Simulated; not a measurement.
# Si: a Si vacancy, part 3 of 4

Aim: put a Si vacancy into a supercell of Si (C2/m host), relax it, and see where its spin, its levels and any extra charge sit.

DFT PBE, scalar-relativistic, plane waves, PAW. Earlier steps stand in the parts before.

### 4 The neutral defect

File input.yaml:

```yaml
crystal:
  lattice:
    - [-1.0e-06, -7.691861, 0.0]
    - [6.1674, 1.922965, 6.288814]
    - [-7.661131, 1.922965, 6.288814]
  atoms:
    - { symbol: Si, position: [0.4646377276, 0.9996243727, 0.8816382263] }
    - { symbol: Si, position: [0.7159303401, 0.4790374309, 0.3771168255] }
    - { symbol: Si, position: [0.9752308701, 1.0018079724, 0.8852253494] }
    - { symbol: Si, position: [0.0345441486, -0.0084433989, 0.1243900935] }
    - { symbol: Si, position: [0.2855657688, 0.5505806672, 0.5851930138], spin: 0.2 }
    - { symbol: Si, position: [0.52350696, -0.0091595822, 0.12144369] }
    - { symbol: Si, position: [0.783555902, 0.5127154072, 0.6164518429] }
    - { symbol: Si, position: [0.1619446419, 0.8954686329, 0.7644192267] }
    - { symbol: Si, position: [0.6688510665, 0.8979067255, 0.7702802878] }
    - { symbol: Si, position: [0.3997104572, 0.375583034, 0.2674777518], spin: 0.07 }
    - { symbol: Si, position: [0.9268200094, 0.3743268205, 0.2630558358], spin: 0.2 }
    - { symbol: Si, position: [0.0915006787, 0.6261788244, 0.7238597764] }
    - { symbol: Si, position: [0.5850187339, 0.6279998591, 0.7251106747] }
    - { symbol: Si, position: [0.3364097633, 0.1063685124, 0.2349142257] }
    - { symbol: Si, position: [0.8319753947, 0.1029988328, 0.2292423716] }
    - { symbol: Si, position: [0.0250944381, 0.2512049763, 0.8073061844] }
    - { symbol: Si, position: [0.506117856, 0.251628692, 0.8082577659] }
    - { symbol: Si, position: [0.264460437, 0.7067332358, 0.3610557254], spin: 0.2 }
    - { symbol: Si, position: [0.7616685505, 0.7316274897, 0.3200744645] }
    - { symbol: Si, position: [0.23743322, 0.2834262204, 0.6598491802] }
    - { symbol: Si, position: [0.7395237519, 0.2659762374, 0.687465504] }
    - { symbol: Si, position: [0.4720609441, 0.7424550927, 0.2053414531] }
    - { symbol: Si, position: [0.9978223485, 0.7414906826, 0.2022682647] }
    - { symbol: Si, position: [0.1482571094, 0.0290844944, 0.5634777301] }
    - { symbol: Si, position: [0.6486337678, 0.0250889389, 0.5670151611] }
    - { symbol: Si, position: [0.3918261722, 0.5134850204, 0.068208819] }
    - { symbol: Si, position: [0.8938988956, 0.5122456729, 0.0639474967] }
    - { symbol: Si, position: [0.1068565456, 0.4904644246, 0.9284771882] }
    - { symbol: Si, position: [0.6008884683, 0.4917322336, 0.9301185495] }
    - { symbol: Si, position: [0.353762575, 0.9727773825, 0.4367691186] }
    - { symbol: Si, position: [0.8526823601, 0.9770740302, 0.433955199] }
magnetization:
  spin_polarized: true
basis:
  ecutwfc: 420
  fft_grid_basis: typed
kpoints:
  mp_grid: { grid: [2, 2, 1] }
hamiltonian:
  xc: pbe
  pseudopotentials: { kind: paw }
scf:
  occupations: { method: gaussian, width: 0.05 }
output:
  forces: true
  stress: false
  eigenvalues: true
  bader: true
  write_density: true
  volumetric_format: npy
  populations: true
```

The run is started by

```
dft run input.yaml --threads 4 --pin off --max-ram 10240MiB --backend cpu --events-out ev --progress --plain --runs-dir out
```

The program printed:

```text
Warning: RAYON_NUM_THREADS=4 ignored (pool sized by the plan → 4); use --threads N
[... 8 set-up lines as earlier in the session ...]
Crystal: 31 atoms, lattice volume = 668.923 Å³
Basis set: ecut = 420 eV, 13067 PW (Γ), exchange–correlation on 108×128×144 points (8 copies of the dense FFT grid, shifted against one another)
Bands: 94, of which v1, the nominal top of the filled ones, is band 62 counted from 1 (61 counted from 0)
[... 2 set-up lines as earlier in the session ...]
Magnetic group: BNS 1.1 (UNI 1), of the structure as read, at distance tolerance 8.7e-5 Å
k-points: 4
[... 4 set-up lines as earlier in the session ...]
Starting moments: Σ|m| = 0.67 μB on 4 of 31 sites
[... 2 set-up lines as earlier in the session ...]
SCF iter   1: F=—  HF=-19707.613256 eV  |F-HF|=—  |Δ(HF+E_count)|=         —  Δρ=2.13e-2 (↑2.13e-2 ↓2.13e-2)  dr2=1.38e1  dr2_m=7.52e-3  M=0.231 μB ∫|m|=0.302 μB  β_m=0.30  ethr=3.10e-3  ⟨swp⟩=6.8  Hψ=3833  notcnv=0  defer=34
preconditioner: auto → Kerker (q_TF=auto, 2.060 Å⁻¹)  [metal: Δε(μ)=0.013 eV  Ē_g=7.764 eV  σ=0.050 eV  W_gap=0.14  n_scr=104 (ndim 8)  ℏωp=16.0 eV  f_vac=0.000  D(μ)=8.17/eV (n_scr^D=32)]
spin=Collinear: Kerker preconditioning applied to the charge; magnetization (m = ρ↑ − ρ↓) channel mixes plain (no charge-response kernel on spin).
SCF iter   2: F=—  HF=-19706.430270 eV  |F-HF|=—  |Δ(HF+E_count)|=    1.18e0  Δρ=1.63e-2 (↑1.63e-2 ↓1.63e-2)  dr2=8.45e0  dr2_m=4.37e-3  M=0.255 μB ∫|m|=0.312 μB  β_m=0.30  ethr=3.10e-3  ⟨swp⟩=1.0  Hψ=872  notcnv=0  defer=36
SCF iter   3: F=—  HF=-19704.540964 eV  |F-HF|=—  |Δ(HF+E_count)|=    1.89e0  Δρ=3.23e-3 (↑2.99e-3 ↓3.23e-3)  dr2=4.48e-1  dr2_m=2.26e-3  M=0.216 μB ∫|m|=0.246 μB  β_m=0.30  ethr=3.10e-3  ⟨swp⟩=3.0  Hψ=1016  notcnv=0  defer=36
SCF iter   4: F=—  HF=-19704.537915 eV  |F-HF|=—  |Δ(HF+E_count)|=   3.05e-3  Δρ=2.15e-3 (↑2.08e-3 ↓2.15e-3)  dr2=2.49e-1  dr2_m=1.29e-3  M=0.270 μB ∫|m|=0.289 μB  β_m=0.30  ethr=3.61e-4  ⟨swp⟩=1.9  Hψ=840  notcnv=0  defer=207
SCF iter   5: F=—  HF=-19704.576166 eV  |F-HF|=—  |Δ(HF+E_count)|=   3.83e-2  Δρ=1.18e-3 (↑1.00e-3 ↓1.18e-3)  dr2=5.24e-2  dr2_m=1.04e-3  M=0.296 μB ∫|m|=0.313 μB  β_m=0.30  ethr=2.01e-4  ⟨swp⟩=3.1  Hψ=1066  notcnv=0  defer=207
SCF iter   6: F=—  HF=-19704.593014 eV  |F-HF|=—  |Δ(HF+E_count)|=   1.68e-2  Δρ=5.45e-4 (↑5.45e-4 ↓4.86e-4)  dr2=1.11e-2  dr2_m=6.76e-4  M=0.329 μB ∫|m|=0.343 μB  β_m=0.30  ethr=4.23e-5  ⟨swp⟩=2.1  Hψ=835  notcnv=0  defer=207
SCF iter   7: F=—  HF=-19704.602029 eV  |F-HF|=—  |Δ(HF+E_count)|=   9.02e-3  Δρ=4.11e-4 (↑4.11e-4 ↓3.71e-4)  dr2=2.74e-3  dr2_m=5.50e-4  M=0.351 μB ∫|m|=0.365 μB  β_m=0.30  ethr=8.94e-6  ⟨swp⟩=2.4  Hψ=977  notcnv=0  defer=207
SCF iter   8: F=—  HF=-19704.604357 eV  |F-HF|=—  |Δ(HF+E_count)|=   2.33e-3  Δρ=2.96e-4 (↑2.74e-4 ↓2.96e-4)  dr2=4.89e-4  dr2_m=4.49e-4  M=0.366 μB ∫|m|=0.381 μB  β_m=0.30  ethr=2.21e-6  ⟨swp⟩=2.0  Hψ=1017  notcnv=0  defer=207
SCF iter   9: F=—  HF=-19704.605137 eV  |F-HF|=—  |Δ(HF+E_count)|=   7.81e-4  Δρ=2.89e-4 (↑2.35e-4 ↓2.89e-4)  dr2=2.95e-4  dr2_m=3.95e-4  M=0.385 μB ∫|m|=0.401 μB  β_m=0.30  ethr=3.94e-7  ⟨swp⟩=2.1  Hψ=881  notcnv=0  defer=207
SCF iter  10: F=—  HF=-19704.605839 eV  |F-HF|=—  |Δ(HF+E_count)|=   7.02e-4  Δρ=2.35e-4 (↑2.35e-4 ↓2.20e-4)  dr2=5.85e-5  dr2_m=3.11e-4  M=0.397 μB ∫|m|=0.415 μB  β_m=0.30  ethr=2.38e-7  ⟨swp⟩=2.2  Hψ=1030  notcnv=0  defer=207
SCF iter  11: F=—  HF=-19704.606214 eV  |F-HF|=—  |Δ(HF+E_count)|=   3.76e-4  Δρ=2.31e-4 (↑1.93e-4 ↓2.31e-4)  dr2=9.94e-5  dr2_m=2.73e-4  M=0.410 μB ∫|m|=0.430 μB  β_m=0.30  ethr=4.71e-8  ⟨swp⟩=2.8  Hψ=1272  notcnv=0  defer=207
Mixer restart at iter 11: flushing history
spin-set hold released at iteration 11 (site moments contracting): the magnetisation degrees of freedom join the quasi-Newton model from the next iteration; the mixer history was flushed
SCF iter  12: F=—  HF=-19704.606612 eV  |F-HF|=—  |Δ(HF+E_count)|=   3.97e-4  Δρ=2.18e-4 (↑1.66e-4 ↓2.18e-4)  dr2=1.53e-4  dr2_m=2.23e-4  M=0.420 μB ∫|m|=0.441 μB  β_m=0.65  ethr=4.71e-8  ⟨swp⟩=2.4  Hψ=1009  notcnv=0  defer=207
SCF iter  13: F=—  HF=-19704.607251 eV  |F-HF|=—  |Δ(HF+E_count)|=   6.40e-4  Δρ=1.80e-4 (↑1.14e-4 ↓1.80e-4)  dr2=2.36e-4  dr2_m=1.29e-4  M=0.435 μB ∫|m|=0.461 μB  β_m=0.63  ethr=4.71e-8  ⟨swp⟩=3.0  Hψ=1168  notcnv=0  defer=207
SCF iter  14: F=—  HF=-19704.607758 eV  |F-HF|=—  |Δ(HF+E_count)|=   5.06e-4  Δρ=7.53e-5 (↑7.53e-5 ↓6.44e-5)  dr2=1.20e-5  dr2_m=2.92e-5  M=0.445 μB ∫|m|=0.479 μB  β_m=0.91  ethr=4.71e-8  ⟨swp⟩=3.4  Hψ=1472  notcnv=0  defer=207
SCF iter  15: F=—  HF=-19704.607918 eV  |F-HF|=—  |Δ(HF+E_count)|=   1.60e-4  Δρ=1.16e-5 (↑1.15e-5 ↓1.16e-5)  dr2=1.65e-5  dr2_m=3.45e-7  M=0.457 μB ∫|m|=0.501 μB  β_m=0.94  ethr=9.65e-9  ⟨swp⟩=3.8  Hψ=1539  notcnv=0  defer=207
SCF iter  16: F=—  HF=-19704.607917 eV  |F-HF|=—  |Δ(HF+E_count)|=   7.47e-7  Δρ=7.67e-6 (↑7.67e-6 ↓5.44e-6)  dr2=7.25e-7  dr2_m=2.03e-7  M=0.454 μB ∫|m|=0.497 μB  β_m=0.97  ethr=9.65e-9  ⟨swp⟩=2.1  Hψ=1027  notcnv=0  defer=207
SCF iter  17: F=—  HF=-19704.607918 eV  |F-HF|=—  |Δ(HF+E_count)|=   1.13e-6  Δρ=1.24e-6 (↑1.24e-6 ↓1.08e-6)  dr2=6.40e-8  dr2_m=3.42e-9  M=0.455 μB ∫|m|=0.498 μB  β_m=0.98  ethr=8.06e-11  ⟨swp⟩=14.2  Hψ=5528  notcnv=0
SCF iter  18: F=—  HF=-19704.607918 eV  |F-HF|=—  |Δ(HF+E_count)|=   4.04e-8  Δρ=3.92e-7 (↑3.92e-7 ↓3.30e-7)  dr2=9.38e-9  dr2_m=1.80e-10  M=0.455 μB ∫|m|=0.498 μB  β_m=0.99  ethr=5.16e-11  ⟨swp⟩=4.0  Hψ=1798  notcnv=0
SCF iter  19: F=-19704.607918 eV  HF=-19704.607918 eV  |F-HF|=2.66e-10  |Δ(HF+E_count)|=   6.15e-9  Δρ=1.36e-7 (↑1.08e-7 ↓1.36e-7)  dr2=8.59e-10  dr2_m=2.97e-11  M=0.455 μB ∫|m|=0.498 μB  ethr=7.56e-12  ⟨swp⟩=3.0  Hψ=1709  notcnv=0
SCF 1 converged in 19 iterations: F = -19704.607918 eV  dr2 = 8.59e-10
SCF converged after 19 iterations
Magnetization: 0.4550 μB (62.2275 up, 61.7725 down)
Absolute magnetization: 0.4997 μB (∫|ρ↑−ρ↓|, with the PAW one-centre terms)
Spin contamination: 0.0200 ħ² per cell (⟨S²⟩ above its minimum at these occupations)
Per-site moments (μB) at R_I (Å): [(0.0015106397084313134, 0.9781853078228777), (0.00334943256519999, 0.9667174984180165), (0.0017553375772572748, 0.9780060969225234), (0.002416461164375366, 0.9756455328128188), (0.004423874986073843, 0.9913996346697986), (0.010679750893414523, 0.9788525032021822), (0.003073016165016812, 0.9664058576394241), (0.0007281187096515077, 0.9780060969225234), (0.0019381050741473253, 0.9819168383117126), (0.07465685870307565, 0.9762448030620202), (0.017917882239368743, 0.9851074439630327), (0.0037278007835462325, 0.9781234578336339), (0.007402211762722498, 0.9819168383117126), (0.008210280521578277, 0.9756455328128188), (0.0008062493505861739, 0.9851074439630327), (0.0019920889586867233, 0.9615103029085375), (0.0018101916543548705, 0.9652983987474234), (0.004633080778996011, 0.988740038878503), (0.0003243764174631242, 0.9615310055307371), (0.0009216171809772868, 0.9721436388435494), (0.0023975983064810327, 0.9615103029085375), (0.0070637343267265125, 0.9615310055307371), (0.0030029964704827647, 0.9653967707355301), (0.0014147156634982708, 0.9628620097474733), (0.0017824603093590037, 0.9629091970580008), (0.00939297047584237, 0.962026705269923), (0.001693559554526468, 0.9653967707355301), (0.0014788405445522543, 0.9621349198903183), (0.004551476867633696, 0.9658313922524296), (0.005111439282605878, 0.9628620097474733), (0.0006265693768940162, 0.96367227784254)]
Free energy (F): -19704.607918 eV
Harris-Foulkes:  -19704.607918 eV  (|F-HF|=2.66e-10)
Internal energy: -19704.598587 eV  (E = F + TS)
E sigma→0 (E₀):  -19704.603253 eV
Entropy (-TS):   -0.009331 eV (-0.301 meV/atom)
Fermi energy:    5.304162 eV
--- Per-component energies (eV) ---
  E_band       = 67.368185
  E_kinetic    = 1229.594836
  E_local      = -1117.174124  (includes V_loc(G=0)·N_el)
  E_nonlocal   = 798.016069
  E_hartree    = 332.998551
  E_xc         = -1700.248936
  E_vxc        = -1434.960433  (∫ρ·V_xc dr)
  E_paw        = -15893.205127  (= ΣΔE_a)
  E_vpaw       = -74.105460  (= ΣTr[D̂ρ^β])
  E_aug_tail   = 0.000193  (compensation charges beyond the density's cutoff)
  E_ewald      = -3354.580049
  E_smearing   = -0.009331  (= −TS)
  E_closure    = 0.000000  (closes the sum)
  Σ components = -19704.607918   (vs F -19704.607918, Δ=0.00e0)
--- Forces (eV/Å), atoms counted from 1 ---
  atom   1  Si    -0.00184320     0.00218364     0.00275030
  atom   2  Si    -0.00988760     0.00459436     0.03285422
  atom   3  Si    -0.00056381     0.00021960     0.00329707
  atom   4  Si     0.00114270    -0.00390227    -0.02199092
  atom   5  Si     0.00477876    -0.00428308     0.00734906
  atom   6  Si     0.00827371    -0.00450310    -0.00023760
  atom   7  Si     0.00914160     0.00343866    -0.00252027
  atom   8  Si    -0.00736710     0.00403166    -0.00836039
  atom   9  Si    -0.01394384    -0.00281630    -0.01220866
  atom  10  Si    -0.00392359     0.00137360    -0.00587963
  atom  11  Si     0.00071013    -0.00967644    -0.00588831
  atom  12  Si    -0.01262590     0.00845036    -0.01108137
  atom  13  Si    -0.01449520    -0.00686221    -0.00495004
  atom  14  Si     0.02077452     0.00462566     0.00958284
  atom  15  Si     0.01369185     0.00983356     0.01278518
  atom  16  Si     0.00585008    -0.00000232     0.00098429
  atom  17  Si     0.00806122    -0.00161101     0.00008890
  atom  18  Si    -0.02294633     0.00259833     0.00684533
  atom  19  Si    -0.03199723    -0.00747908     0.00108942
  atom  20  Si     0.00780730     0.00033975     0.00247480
  atom  21  Si     0.01924541    -0.00466619    -0.00312135
  atom  22  Si    -0.00151086    -0.00039264    -0.00580782
  atom  23  Si     0.00510743    -0.00112069    -0.00510076
  atom  24  Si     0.00149766     0.00494201     0.00933258
  atom  25  Si     0.00298679    -0.00193060     0.00718746
  atom  26  Si     0.02398587     0.01248399    -0.01198539
  atom  27  Si     0.00655742    -0.00493843    -0.00640635
  atom  28  Si     0.00826936    -0.00285769    -0.00231010
  atom  29  Si    -0.01292482    -0.00233164     0.00027735
  atom  30  Si    -0.00425254    -0.00021460     0.00972852
  atom  31  Si    -0.00960818     0.00047266     0.00121908
  max |Σ_I F_I| component: 8.38e-6 eV/Å
--- Band table (eV; the first three rows and the last of 8) ---
  k-point 0 ↑: bands = ["-6.3373", "-5.5176", "-5.1252", "-4.4265", "-4.2250", "-4.1691", "-4.1448", "-3.9516", "-3.8919", "-3.8503", "-3.6185", "-3.3935", "-3.3545", "-2.9972", "-2.4073", "-2.3123", "-1.9335", "-1.6300", "-1.4643", "-1.0637", "-0.9779", "-0.8846", "-0.7890", "-0.5476", "-0.3804", "-0.0748", "0.4475", "0.4801", "0.8839", "1.2775", "1.4559", "1.5655", "1.6636", "2.0590", "2.2044", "2.2324", "2.2962", "2.3586", "2.4488", "2.6654", "2.7704", "2.8958", "2.9679", "3.0122", "3.0251", "3.1255", "3.2833", "3.3209", "3.4712", "3.4823", "3.5990", "3.7596", "3.8111", "4.0264", "4.1222", "4.4758", "4.5473", "4.7303", "4.9343", "5.1298", "5.2564", "5.5029", "6.0444", "6.3060", "6.3392", "6.5009", "6.6014", "6.8015", "7.0929", "7.1381", "7.1560", "7.2497", "7.4132", "7.5338", "7.6954", "7.7853", "7.9590", "8.0889", "8.2299", "8.2922", "8.3978", "8.4644", "8.6199", "8.6481", "8.7521", "8.7603", "8.8155", "8.8879", "8.9682", "9.0022", "9.0406", "9.1863", "9.2135", "9.2395"]
  k-point 1 ↑: bands = ["-6.0318", "-5.9099", "-5.0459", "-4.8479", "-4.2353", "-4.2112", "-4.1916", "-4.1091", "-3.9629", "-3.6684", "-3.4238", "-3.0334", "-2.9032", "-2.8138", "-2.5610", "-2.2415", "-1.9301", "-1.2802", "-1.2085", "-1.1658", "-1.0387", "-0.8825", "-0.7600", "-0.6969", "-0.5880", "-0.4199", "-0.4135", "0.4791", "0.5934", "0.6705", "1.2102", "1.5819", "1.7922", "1.8919", "2.0098", "2.1849", "2.5101", "2.5623", "2.6550", "2.7709", "2.8868", "2.9188", "2.9944", "3.1655", "3.2791", "3.4259", "3.6170", "3.6969", "3.7994", "3.8830", "3.9283", "3.9655", "4.0383", "4.1251", "4.2611", "4.5295", "4.6153", "4.6753", "4.6936", "4.7704", "4.8515", "5.1459", "5.8478", "6.3587", "6.4426", "6.5831", "6.6678", "6.8234", "6.9506", "7.1020", "7.2621", "7.3422", "7.3950", "7.4521", "7.5073", "7.5207", "7.6634", "7.7829", "7.9653", "8.1965", "8.2812", "8.3135", "8.4475", "8.5149", "8.5592", "8.6239", "8.6765", "8.7939", "8.8311", "8.9956", "9.2059", "9.3469", "9.4014", "9.5093"]
  k-point 2 ↑: bands = ["-5.7950", "-5.7132", "-5.1702", "-5.0257", "-4.6728", "-4.5249", "-3.9365", "-3.8856", "-3.7176", "-3.6552", "-3.5669", "-3.4806", "-3.2096", "-2.9786", "-2.6857", "-2.4014", "-1.9328", "-1.8522", "-1.1386", "-1.0849", "-0.9990", "-0.5242", "-0.0404", "0.1574", "0.4970", "0.5703", "0.8282", "0.9697", "1.1024", "1.1435", "1.2410", "1.5822", "1.7252", "1.7728", "1.8104", "1.9309", "2.0012", "2.1704", "2.3284", "2.3814", "2.5143", "2.5880", "2.6934", "2.7533", "2.8079", "2.8932", "3.0271", "3.0678", "3.1501", "3.2383", "3.3556", "3.4370", "3.6531", "3.7328", "3.7893", "3.9659", "4.0604", "4.1965", "4.3246", "4.4490", "4.7655", "5.0627", "5.1819", "6.3920", "6.8729", "7.1348", "7.2925", "7.6301", "7.6987", "7.8695", "7.9274", "7.9543", "8.0218", "8.1138", "8.1431", "8.1827", "8.3747", "8.4632", "8.5934", "8.6287", "8.7842", "8.8265", "8.8883", "8.9855", "9.0702", "9.1497", "9.2931", "9.3461", "9.4645", "9.5435", "9.6576", "9.8042", "9.8465", "9.9012"]
  k-point 3 ↓: bands = ["-5.6103", "-5.5799", "-5.2505", "-5.1222", "-4.7138", "-4.6533", "-4.3679", "-4.2365", "-3.8253", "-3.7199", "-3.4470", "-3.2532", "-2.7257", "-2.5110", "-2.1342", "-1.9706", "-1.8845", "-1.5760", "-1.1956", "-1.1230", "-1.0284", "-0.7247", "-0.6472", "-0.3907", "0.4363", "0.5716", "0.6879", "0.7094", "0.9169", "0.9637", "1.0337", "1.3269", "1.4874", "1.5999", "1.8072", "1.9849", "2.0832", "2.2165", "2.2755", "2.3393", "2.3968", "2.5252", "2.6300", "2.7411", "2.9022", "3.1851", "3.2902", "3.5502", "3.6111", "3.6628", "3.7101", "3.7623", "3.9132", "3.9933", "4.0716", "4.1523", "4.2098", "4.3174", "4.3872", "4.4562", "4.6893", "5.1307", "5.3111", "6.1389", "7.1042", "7.2130", "7.3222", "7.3494", "7.6680", "7.8096", "7.8127", "7.8905", "8.0372", "8.1202", "8.1380", "8.2657", "8.3998", "8.4161", "8.5302", "8.5950", "8.7536", "8.8277", "8.8752", "8.9772", "9.0688", "9.1270", "9.1912", "9.2545", "9.2951", "9.4059", "9.5052", "9.6228", "9.7085", "9.7204"]
--- Löwdin populations: 31 sites ---
  site symbol       q [e]    m [muB]
     0     Si      3.9587     0.0027
     1     Si      3.9460     0.0003
     2     Si      3.9615     0.0033
     3     Si      3.9598     0.0064
     4     Si      3.9414     0.0090
     5     Si      3.9518     0.0206
     6     Si      3.9571     0.0057
     7     Si      3.9498     0.0006
     8     Si      3.9464     0.0032
     9     Si      4.0044     0.2227
    10     Si      4.0538     0.0500
    11     Si      3.9483     0.0090
    12     Si      3.9530     0.0163
    13     Si      3.9468     0.0081
    14     Si      3.9462    -0.0005
    15     Si      3.9650     0.0045
    16     Si      3.9598     0.0037
    17     Si      3.9523     0.0032
    18     Si      3.9698     0.0003
    19     Si      3.9620     0.0024
    20     Si      3.9614     0.0056
    21     Si      3.9576     0.0148
    22     Si      3.9533     0.0059
    23     Si      3.9450     0.0025
    24     Si      3.9562     0.0035
    25     Si      3.9420     0.0177
    26     Si      3.9581     0.0031
    27     Si      3.9442     0.0029
    28     Si      3.9544     0.0053
    29     Si      3.9583     0.0102
    30     Si      3.9588     0.0010
  spilling = 0.010294 (of n_electrons = 124.000000)
--- Bader charges: 31 sites ---
  site symbol  charge [e]  shift [e]    m [muB]
     0     Si      0.0035     0.0001     0.0032
     1     Si      0.0290     0.0042     0.0139
     2     Si      0.0057     0.0003     0.0035
     3     Si      0.0049     0.0000     0.0051
     4     Si      0.0507     0.0001     0.0130
     5     Si      0.0058     0.0013     0.0206
     6     Si      0.0205     0.0026     0.0062
     7     Si      0.0190     0.0010     0.0016
     8     Si      0.0133     0.0001     0.0039
     9     Si     -0.0037     0.0007     0.1846
    10     Si     -0.0076     0.0012     0.0441
    11     Si      0.0269     0.0006     0.0079
    12     Si      0.0085     0.0003     0.0147
    13     Si      0.0243     0.0023     0.0201
    14     Si      0.0168     0.0013     0.0023
    15     Si     -0.0466     0.0026     0.0043
    16     Si     -0.0407     0.0026     0.0038
    17     Si      0.0037     0.0011     0.0114
    18     Si     -0.0688     0.0038     0.0009
    19     Si     -0.0247     0.0007     0.0027
    20     Si     -0.0627     0.0057     0.0053
    21     Si     -0.0280     0.0031     0.0143
    22     Si     -0.0204     0.0035     0.0062
    23     Si      0.0131     0.0004     0.0028
    24     Si     -0.0174     0.0024     0.0036
    25     Si      0.0378     0.0038     0.0247
    26     Si      0.0298     0.0051     0.0048
    27     Si      0.0058     0.0001     0.0038
    28     Si      0.0087     0.0003     0.0095
    29     Si     -0.0033     0.0012     0.0107
    30     Si     -0.0042     0.0006     0.0012
  estimated error of the sums over rays = 4.7e-4 e
```

It took 2.2 min on 4 threads of Arm Neoverse V1, shared host; peak memory 1.8 GiB.

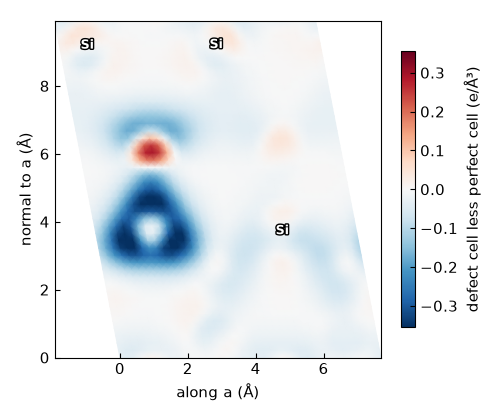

Density of the defect cell less that of the perfect one in a lattice plane of the grid's cell (edges 7.69 and 10.10 Å, at 0.479 of the third edge), which holds Si; moved atoms show as pairs of gain and loss.

[end of part 3 of 4]
